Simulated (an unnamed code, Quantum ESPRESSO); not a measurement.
# GaN (Fm-3m): what a setting does to the phonons, part 3 of 4

Wanted: convergence of the phonon frequencies of GaN (Fm-3m).

Quantum ESPRESSO 7.5; DFT LDA, scalar-relativistic, plane waves, GBRV ultrasoft pseudopotentials.

So far. Step 6 (Zone-centre analysis): The rule moves no optical mode by more than 0.2 cm⁻¹. Step 12 (Zone-centre response, degauss 0.01 Ry): The highest optical mode lies at 261.4 cm⁻¹, +0.0 from the run before. The relaxed cell has a = 4.184 Å (conventional setting).

## (14) Zone-centre response, degauss 0.02 Ry

It starts from a fresh copy of the ground state of step 13.

Contents of ph.in:

```
phonons
 &inputph
    prefix='x',
    outdir='./tmp',
    fildyn='s.dyn',
    tr2_ph=1.0d-18,
    alpha_mix(1)=0.4,
    nmix_ph=8,
 /
0.000000000 0.000000000 0.000000000
```

On the command line:

```
$ OMP_NUM_THREADS=1 mpirun -n 4 ph.x -nk 4 -in ph.in > ph.out
```

Output:

```text
[banners, grids, parts of the stress and lines that vanish by symmetry left out]
[banner, memory and clock lines left out]
Program PHONON v.7.5

[...]
Exchange-correlation= PZ
                           (   1   1   0   0   0   0   0)
[...]
kinetic-energy cut-off    =      45.0000  Ry
     charge density cut-off    =     270.0000  Ry
     convergence threshold     =      1.0E-18
[...]
Exchange-correlation= PZ
                           (   1   1   0   0   0   0   0)
[...]
q = (   0.0000000   0.0000000   0.0000000 )
     49 Sym.Ops. (with q -> -q+G )
     G cutoff =  213.7234  (   9305 G-vectors)     FFT grid: ( 30, 30, 30)
     G cutoff =  142.4822  (   5029 G-vectors)  smooth grid: ( 24, 24, 24)
     number of k points=    72  Gaussian smearing, width (Ry)=  0.0200
[...]
Mode symmetry, O_h (m-3m)  point group:
[...]
Representation #   1 modes #   1   2   3
[...]
End of self-consistent calculation
     Convergence has been achieved
     Representation #   2 modes #   4   5   6
[...]
End of self-consistent calculation
     Convergence has been achieved
[...]
q = (    0.000000000   0.000000000   0.000000000 )
[...]
freq (    1) =      -0.310645 [THz] =     -10.361995 [cm-1]
     freq (    2) =      -0.310645 [THz] =     -10.361995 [cm-1]
     freq (    3) =      -0.310645 [THz] =     -10.361995 [cm-1]
     freq (    4) =       7.839748 [THz] =     261.505842 [cm-1]
     freq (    5) =       7.839748 [THz] =     261.505842 [cm-1]
     freq (    6) =       7.839748 [THz] =     261.505842 [cm-1]
[...]
Mode symmetry, O_h (m-3m)  point group:
     freq (   1-   3) =        -10.4  [cm-1]   --> T_1u G_15  G_4- I
     freq (   4-   6) =        261.5  [cm-1]   --> T_1u G_15  G_4- I
```

Hardware: 4 MPI ranks of Arm Neoverse V2, shared host.

The highest optical mode lies at 261.5 cm⁻¹, +0.2 from the run before.

## (15) Self-consistent run for the response, degauss 0.04 Ry

Contents of scf.in:

```
 &control
    calculation='scf',
    prefix='x',
    outdir='./tmp',
    pseudo_dir='./pseudo',
    tprnfor=.true.,
    tstress=.true.,
 /
 &system
    ibrav=0,
    nat=2,
    ntyp=2,
    ecutwfc=45.0,
    ecutrho=270.0,
    occupations='smearing',
    smearing='gaussian',
    degauss=0.04,
 /
 &electrons
    conv_thr=1.0d-12,
    mixing_beta=0.7,
    electron_maxstep=100,
 /
ATOMIC_SPECIES
 Ga     69.7230  Ga.upf
 N      14.0070  N.upf
CELL_PARAMETERS angstrom
    -2.091751626    0.000000000    2.091751626
     0.000000000    2.091751626    2.091751626
    -2.091751626    2.091751626    0.000000000
ATOMIC_POSITIONS crystal
 Ga     0.000000000   0.000000000   0.000000000
 N      0.500000000   0.500000000   0.500000000
K_POINTS automatic
 12 12 12 0 0 0
```

On the command line:

```
$ OMP_NUM_THREADS=1 mpirun -n 4 pw.x -nk 4 -in scf.in > scf.out
```

Output:

```text
[banners, grids, parts of the stress and lines that vanish by symmetry left out]
[banner, memory and clock lines left out]
Program PWSCF v.7.5

[...]
kinetic-energy cutoff     =      45.0000  Ry
     charge density cutoff     =     270.0000  Ry
     scf convergence threshold =      1.0E-12
[...]
Exchange-correlation= SLA  PZ   NOGX NOGC
                           (   1   1   0   0   0   0   0)
[...]
48 Sym. Ops., with inversion, found
[...]
number of k points=    72  Gaussian smearing, width (Ry)=  0.0400
[...]
End of self-consistent calculation
[...]
the Fermi energy is    15.5328 ev
!    total energy              =    -435.15162383 Ry
[...]
convergence has been achieved in  12 iterations
[...]
atom    1 type  1   force =    -0.00000000   -0.00000000   -0.00000000
     atom    2 type  2   force =    -0.00000000   -0.00000000    0.00000000
     Total force =     0.000000     Total SCF correction =     0.000000
[...]
total   stress  (Ry/bohr**3)                   (kbar)     P=        0.77
[...]
XML data file, charge density, pseudopotentials, collected wavefunctions
```

## (16) Zone-centre response, degauss 0.04 Ry

It starts from a fresh copy of the ground state of step 15.

ph.in is that of step 14.

On the command line:

```
$ OMP_NUM_THREADS=1 mpirun -n 4 ph.x -nk 4 -in ph.in > ph.out
```

Output:

```text
[banners, grids, parts of the stress and lines that vanish by symmetry left out]
[banner, memory and clock lines left out]
Program PHONON v.7.5

[...]
Exchange-correlation= PZ
                           (   1   1   0   0   0   0   0)
[...]
kinetic-energy cut-off    =      45.0000  Ry
     charge density cut-off    =     270.0000  Ry
     convergence threshold     =      1.0E-18
[...]
Exchange-correlation= PZ
                           (   1   1   0   0   0   0   0)
[...]
q = (   0.0000000   0.0000000   0.0000000 )
     49 Sym.Ops. (with q -> -q+G )
     G cutoff =  213.7234  (   9305 G-vectors)     FFT grid: ( 30, 30, 30)
     G cutoff =  142.4822  (   5029 G-vectors)  smooth grid: ( 24, 24, 24)
     number of k points=    72  Gaussian smearing, width (Ry)=  0.0400
[...]
Mode symmetry, O_h (m-3m)  point group:
[...]
Representation #   1 modes #   1   2   3
[...]
End of self-consistent calculation
     Convergence has been achieved
     Representation #   2 modes #   4   5   6
[...]
End of self-consistent calculation
     Convergence has been achieved
[...]
q = (    0.000000000   0.000000000   0.000000000 )
[...]
freq (    1) =      -0.308369 [THz] =     -10.286072 [cm-1]
     freq (    2) =      -0.308369 [THz] =     -10.286072 [cm-1]
     freq (    3) =      -0.308369 [THz] =     -10.286072 [cm-1]
     freq (    4) =       7.865058 [THz] =     262.350100 [cm-1]
     freq (    5) =       7.865058 [THz] =     262.350100 [cm-1]
     freq (    6) =       7.865058 [THz] =     262.350100 [cm-1]
[...]
Mode symmetry, O_h (m-3m)  point group:
     freq (   1-   3) =        -10.3  [cm-1]   --> T_1u G_15  G_4- I
     freq (   4-   6) =        262.4  [cm-1]   --> T_1u G_15  G_4- I
```

## (17) Ground state, degauss 0.08 Ry

Changes to scf.in since step 15:

```diff
@@ -16,3 +16,3 @@
     smearing='gaussian',
-    degauss=0.04,
+    degauss=0.08,
  /
```

On the command line:

```
$ OMP_NUM_THREADS=1 mpirun -n 4 pw.x -nk 4 -in scf.in > scf.out
```

Output:

```text
[banners, grids, parts of the stress and lines that vanish by symmetry left out]
[banner, memory and clock lines left out]
Program PWSCF v.7.5

[...]
kinetic-energy cutoff     =      45.0000  Ry
     charge density cutoff     =     270.0000  Ry
     scf convergence threshold =      1.0E-12
[...]
Exchange-correlation= SLA  PZ   NOGX NOGC
                           (   1   1   0   0   0   0   0)
[...]
48 Sym. Ops., with inversion, found
[...]
number of k points=    72  Gaussian smearing, width (Ry)=  0.0800
[...]
End of self-consistent calculation
[...]
the Fermi energy is    15.8937 ev
!    total energy              =    -435.15307006 Ry
[...]
convergence has been achieved in  12 iterations
[...]
atom    1 type  1   force =    -0.00000000   -0.00000000   -0.00000000
     atom    2 type  2   force =     0.00000000    0.00000000    0.00000000
     Total force =     0.000000     Total SCF correction =     0.000000
[...]
total   stress  (Ry/bohr**3)                   (kbar)     P=       13.11
[...]
XML data file, charge density, pseudopotentials, collected wavefunctions
```

## (18) Zone-centre response, degauss 0.08 Ry

It starts from a fresh copy of the ground state of step 17.

ph.in is that of step 16.

On the command line:

```
$ OMP_NUM_THREADS=1 mpirun -n 4 ph.x -nk 4 -in ph.in > ph.out
```

Output:

```text
[banners, grids, parts of the stress and lines that vanish by symmetry left out]
[banner, memory and clock lines left out]
Program PHONON v.7.5

[...]
Exchange-correlation= PZ
                           (   1   1   0   0   0   0   0)
[...]
kinetic-energy cut-off    =      45.0000  Ry
     charge density cut-off    =     270.0000  Ry
     convergence threshold     =      1.0E-18
[...]
Exchange-correlation= PZ
                           (   1   1   0   0   0   0   0)
[...]
q = (   0.0000000   0.0000000   0.0000000 )
     49 Sym.Ops. (with q -> -q+G )
     G cutoff =  213.7234  (   9305 G-vectors)     FFT grid: ( 30, 30, 30)
     G cutoff =  142.4822  (   5029 G-vectors)  smooth grid: ( 24, 24, 24)
     number of k points=    72  Gaussian smearing, width (Ry)=  0.0800
[...]
Mode symmetry, O_h (m-3m)  point group:
[...]
Representation #   1 modes #   1   2   3
[...]
End of self-consistent calculation
     Convergence has been achieved
     Representation #   2 modes #   4   5   6
[...]
End of self-consistent calculation
     Convergence has been achieved
[...]
q = (    0.000000000   0.000000000   0.000000000 )
[...]
freq (    1) =      -0.304455 [THz] =     -10.155521 [cm-1]
     freq (    2) =      -0.304455 [THz] =     -10.155521 [cm-1]
     freq (    3) =      -0.304455 [THz] =     -10.155521 [cm-1]
     freq (    4) =       7.958654 [THz] =     265.472118 [cm-1]
     freq (    5) =       7.958654 [THz] =     265.472118 [cm-1]
     freq (    6) =       7.958654 [THz] =     265.472118 [cm-1]
[...]
Mode symmetry, O_h (m-3m)  point group:
     freq (   1-   3) =        -10.2  [cm-1]   --> T_1u G_15  G_4- I
     freq (   4-   6) =        265.5  [cm-1]   --> T_1u G_15  G_4- I
```

Hardware: 4 MPI ranks.

## (19) The series together: degauss

No sum rule. Series, by row:

| degauss (Ry) | mode 1 (cm⁻¹) | mode 2 (cm⁻¹) | mode 3 (cm⁻¹) | mode 4 (cm⁻¹) | mode 5 (cm⁻¹) | mode 6 (cm⁻¹) | pressure (GPa) |
| --- | --- | --- | --- | --- | --- | --- | --- |
| 0.003 | -10.1 | -10.1 | -10.1 | 261.4 | 261.4 | 261.4 | -0.2 |
| 0.006 | -10.11 | -10.11 | -10.11 | 261.4 | 261.4 | 261.4 | -0.2 |
| 0.01 | -10.12 | -10.12 | -10.12 | 261.4 | 261.4 | 261.4 | -0.2 |
| 0.02 | -10.36 | -10.36 | -10.36 | 261.5 | 261.5 | 261.5 | -0.16 |
| 0.04 | -10.29 | -10.29 | -10.29 | 262.4 | 262.4 | 262.4 | 0.08 |
| 0.08 | -10.16 | -10.16 | -10.16 | 265.5 | 265.5 | 265.5 | 1.31 |

Shifts of the modes along the series. Frequency less that of the narrowest smearing, optical mode 1 against degauss:

```csv
degauss (Ry),"frequency less that of the narrowest smearing, optical mode 1 (cm⁻¹)"
0.0030,0
0.0060,0
0.0100,0
0.0200,0.16
0.0400,1
0.0800,4.12
```

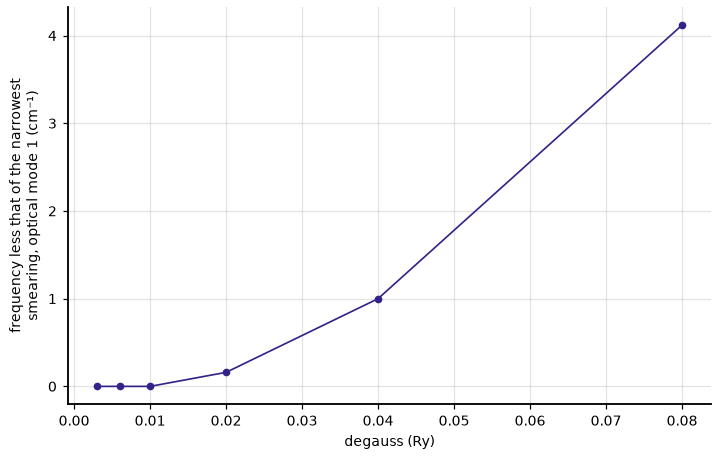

Frequency less that of the narrowest smearing, optical mode 1, plotted against degauss.

The optical modes lie up to 4.1 cm⁻¹ from the reference run of the series, and 0.00 cm⁻¹ in the run next to it. These are the frequencies of ph.x before the sum rule.

## (20) Ground state, cutoff 16 Ry

Changes to scf.in since step 17:

```diff
@@ -12,7 +12,7 @@
     ntyp=2,
-    ecutwfc=45.0,
-    ecutrho=270.0,
+    ecutwfc=16.0,
+    ecutrho=96.0,
     occupations='smearing',
     smearing='gaussian',
-    degauss=0.08,
+    degauss=0.002,
  /
```

On the command line:

```
$ OMP_NUM_THREADS=1 mpirun -n 4 pw.x -nk 4 -in scf.in > scf.out
```

Output:

```text
[banners, grids, parts of the stress and lines that vanish by symmetry left out]
[banner, memory and clock lines left out]
Program PWSCF v.7.5

[...]
kinetic-energy cutoff     =      16.0000  Ry
     charge density cutoff     =      96.0000  Ry
     scf convergence threshold =      1.0E-12
[...]
Exchange-correlation= SLA  PZ   NOGX NOGC
                           (   1   1   0   0   0   0   0)
[...]
48 Sym. Ops., with inversion, found
[...]
number of k points=    72  Gaussian smearing, width (Ry)=  0.0020
[...]
End of self-consistent calculation
[...]
the Fermi energy is    14.9433 ev
!    total energy              =    -431.70025215 Ry
[...]
convergence has been achieved in  12 iterations
[...]
atom    1 type  1   force =    -0.00000000    0.00000000   -0.00000000
     atom    2 type  2   force =    -0.00000000    0.00000000   -0.00000000
     Total force =     0.000000     Total SCF correction =     0.000000
[...]
total   stress  (Ry/bohr**3)                   (kbar)     P=   -16582.50
[...]
XML data file, charge density, pseudopotentials, collected wavefunctions
```

## (21) Linear response at Γ, cutoff 16 Ry

Energy, stress and frequencies converge at unlike rates, so the cutoff is scanned on the frequencies themselves.

It starts from a fresh copy of the ground state of step 20.

ph.in is that of step 18.

On the command line:

```
$ OMP_NUM_THREADS=1 mpirun -n 4 ph.x -nk 4 -in ph.in > ph.out
```

Output:

```text
[banners, grids, parts of the stress and lines that vanish by symmetry left out]
[banner, memory and clock lines left out]
Program PHONON v.7.5

[...]
Exchange-correlation= PZ
                           (   1   1   0   0   0   0   0)
[...]
kinetic-energy cut-off    =      16.0000  Ry
     charge density cut-off    =      96.0000  Ry
     convergence threshold     =      1.0E-18
[...]
Exchange-correlation= PZ
                           (   1   1   0   0   0   0   0)
[...]
q = (   0.0000000   0.0000000   0.0000000 )
     49 Sym.Ops. (with q -> -q+G )
     G cutoff =   75.9905  (   1917 G-vectors)     FFT grid: ( 18, 18, 18)
     G cutoff =   50.6604  (   1067 G-vectors)  smooth grid: ( 15, 15, 15)
     number of k points=    72  Gaussian smearing, width (Ry)=  0.0020
[...]
Mode symmetry, O_h (m-3m)  point group:
[...]
Representation #   1 modes #   1   2   3
[...]
End of self-consistent calculation
     Convergence has been achieved
     Representation #   2 modes #   4   5   6
[...]
End of self-consistent calculation
     Convergence has been achieved
[...]
q = (    0.000000000   0.000000000   0.000000000 )
[...]
freq (    1) =      -0.102497 [THz] =      -3.418927 [cm-1]
     freq (    2) =      -0.102497 [THz] =      -3.418927 [cm-1]
     freq (    3) =      -0.102497 [THz] =      -3.418927 [cm-1]
     freq (    4) =      13.535632 [THz] =     451.500098 [cm-1]
     freq (    5) =      13.535632 [THz] =     451.500098 [cm-1]
     freq (    6) =      13.535632 [THz] =     451.500098 [cm-1]
[...]
Mode symmetry, O_h (m-3m)  point group:
     freq (   1-   3) =         -3.4  [cm-1]   --> T_1u G_15  G_4- I
     freq (   4-   6) =        451.5  [cm-1]   --> T_1u G_15  G_4- I
```

## (22) Ground state, cutoff 22 Ry

Changes to scf.in since step 20:

```diff
@@ -12,4 +12,4 @@
     ntyp=2,
-    ecutwfc=16.0,
-    ecutrho=96.0,
+    ecutwfc=22.0,
+    ecutrho=132.0,
     occupations='smearing',
```

On the command line:

```
$ OMP_NUM_THREADS=1 mpirun -n 4 pw.x -nk 4 -in scf.in > scf.out
```

Output:

```text
[banners, grids, parts of the stress and lines that vanish by symmetry left out]
[banner, memory and clock lines left out]
Program PWSCF v.7.5

[...]
kinetic-energy cutoff     =      22.0000  Ry
     charge density cutoff     =     132.0000  Ry
     scf convergence threshold =      1.0E-12
[...]
Exchange-correlation= SLA  PZ   NOGX NOGC
                           (   1   1   0   0   0   0   0)
[...]
48 Sym. Ops., with inversion, found
[...]
number of k points=    72  Gaussian smearing, width (Ry)=  0.0020
[...]
End of self-consistent calculation
[...]
the Fermi energy is    15.2069 ev
!    total energy              =    -434.77644737 Ry
[...]
convergence has been achieved in  13 iterations
[...]
atom    1 type  1   force =     0.00000000   -0.00000000    0.00000000
     atom    2 type  2   force =    -0.00000000   -0.00000000    0.00000000
     Total force =     0.000000     Total SCF correction =     0.000000
[...]
total   stress  (Ry/bohr**3)                   (kbar)     P=    -2503.59
[...]
XML data file, charge density, pseudopotentials, collected wavefunctions
```

## (23) Zone-centre response, cutoff 22 Ry

It starts from a fresh copy of the ground state of step 22.

ph.in is that of step 21.

On the command line:

```
$ OMP_NUM_THREADS=1 mpirun -n 4 ph.x -nk 4 -in ph.in > ph.out
```

Output:

```text
[banners, grids, parts of the stress and lines that vanish by symmetry left out]
[banner, memory and clock lines left out]
Program PHONON v.7.5

[...]
Exchange-correlation= PZ
                           (   1   1   0   0   0   0   0)
[...]
kinetic-energy cut-off    =      22.0000  Ry
     charge density cut-off    =     132.0000  Ry
     convergence threshold     =      1.0E-18
[...]
Exchange-correlation= PZ
                           (   1   1   0   0   0   0   0)
[...]
q = (   0.0000000   0.0000000   0.0000000 )
     49 Sym.Ops. (with q -> -q+G )
     G cutoff =  104.4870  (   3143 G-vectors)     FFT grid: ( 24, 24, 24)
     G cutoff =   69.6580  (   1759 G-vectors)  smooth grid: ( 18, 18, 18)
     number of k points=    72  Gaussian smearing, width (Ry)=  0.0020
[...]
Mode symmetry, O_h (m-3m)  point group:
[...]
Representation #   1 modes #   1   2   3
[...]
End of self-consistent calculation
     Convergence has been achieved
     Representation #   2 modes #   4   5   6
[...]
End of self-consistent calculation
     Convergence has been achieved
[...]
q = (    0.000000000   0.000000000   0.000000000 )
[...]
freq (    1) =       0.253534 [THz] =       8.456985 [cm-1]
     freq (    2) =       0.253534 [THz] =       8.456985 [cm-1]
     freq (    3) =       0.253534 [THz] =       8.456985 [cm-1]
     freq (    4) =       6.381554 [THz] =     212.865731 [cm-1]
     freq (    5) =       6.381554 [THz] =     212.865731 [cm-1]
     freq (    6) =       6.381554 [THz] =     212.865731 [cm-1]
[...]
Mode symmetry, O_h (m-3m)  point group:
     freq (   1-   3) =          8.5  [cm-1]   --> T_1u G_15  G_4- I
     freq (   4-   6) =        212.9  [cm-1]   --> T_1u G_15  G_4- I
```

## (24) Ground state, cutoff 29 Ry

Changes to scf.in since step 22:

```diff
@@ -12,4 +12,4 @@
     ntyp=2,
-    ecutwfc=22.0,
-    ecutrho=132.0,
+    ecutwfc=29.0,
+    ecutrho=174.0,
     occupations='smearing',
```

On the command line:

```
$ OMP_NUM_THREADS=1 mpirun -n 4 pw.x -nk 4 -in scf.in > scf.out
```

Output:

```text
[banners, grids, parts of the stress and lines that vanish by symmetry left out]
[banner, memory and clock lines left out]
Program PWSCF v.7.5

[...]
kinetic-energy cutoff     =      29.0000  Ry
     charge density cutoff     =     174.0000  Ry
     scf convergence threshold =      1.0E-12
[...]
Exchange-correlation= SLA  PZ   NOGX NOGC
                           (   1   1   0   0   0   0   0)
[...]
48 Sym. Ops., with inversion, found
[...]
number of k points=    72  Gaussian smearing, width (Ry)=  0.0020
[...]
End of self-consistent calculation
[...]
the Fermi energy is    15.0620 ev
!    total energy              =    -435.13160557 Ry
[...]
convergence has been achieved in  11 iterations
[...]
atom    1 type  1   force =     0.00000000    0.00000000    0.00000000
     atom    2 type  2   force =     0.00000000   -0.00000000   -0.00000000
     Total force =     0.000000     Total SCF correction =     0.000000
[...]
total   stress  (Ry/bohr**3)                   (kbar)     P=     -189.79
[...]
XML data file, charge density, pseudopotentials, collected wavefunctions
```

## (25) Zone-centre response, cutoff 29 Ry

It starts from a fresh copy of the ground state of step 24.

ph.in is that of step 23.

On the command line:

```
$ OMP_NUM_THREADS=1 mpirun -n 4 ph.x -nk 4 -in ph.in > ph.out
```

Output:

```text
[banners, grids, parts of the stress and lines that vanish by symmetry left out]
[banner, memory and clock lines left out]
Program PHONON v.7.5

[...]
Exchange-correlation= PZ
                           (   1   1   0   0   0   0   0)
[...]
kinetic-energy cut-off    =      29.0000  Ry
     charge density cut-off    =     174.0000  Ry
     convergence threshold     =      1.0E-18
[...]
Exchange-correlation= PZ
                           (   1   1   0   0   0   0   0)
[...]
q = (   0.0000000   0.0000000   0.0000000 )
     49 Sym.Ops. (with q -> -q+G )
     G cutoff =  137.7328  (   4813 G-vectors)     FFT grid: ( 24, 24, 24)
     G cutoff =   91.8219  (   2637 G-vectors)  smooth grid: ( 20, 20, 20)
     number of k points=    72  Gaussian smearing, width (Ry)=  0.0020
[...]
Mode symmetry, O_h (m-3m)  point group:
[...]
Representation #   1 modes #   1   2   3
[...]
End of self-consistent calculation
     Convergence has been achieved
     Representation #   2 modes #   4   5   6
[...]
End of self-consistent calculation
     Convergence has been achieved
[...]
q = (    0.000000000   0.000000000   0.000000000 )
[...]
freq (    1) =      -0.098432 [THz] =      -3.283350 [cm-1]
     freq (    2) =      -0.098432 [THz] =      -3.283350 [cm-1]
     freq (    3) =      -0.098432 [THz] =      -3.283350 [cm-1]
     freq (    4) =       7.872157 [THz] =     262.586889 [cm-1]
     freq (    5) =       7.872157 [THz] =     262.586889 [cm-1]
     freq (    6) =       7.872157 [THz] =     262.586889 [cm-1]
[...]
Mode symmetry, O_h (m-3m)  point group:
     freq (   1-   3) =         -3.3  [cm-1]   --> T_1u G_15  G_4- I
     freq (   4-   6) =        262.6  [cm-1]   --> T_1u G_15  G_4- I
```

(Continued in part 4 of 4.)

[Host names and launcher messages were left out of these logs when they were recorded.]

[Logs are printed without paths, hosts, clocks, repeated set-up lines and the standing remarks that a program may print on its own settings, such as how far it seeks lower states.]

[Hosts, paths, dates, database ids (printed as entryN), source tags and the programs' standing remarks are cut or masked in the printed files.]
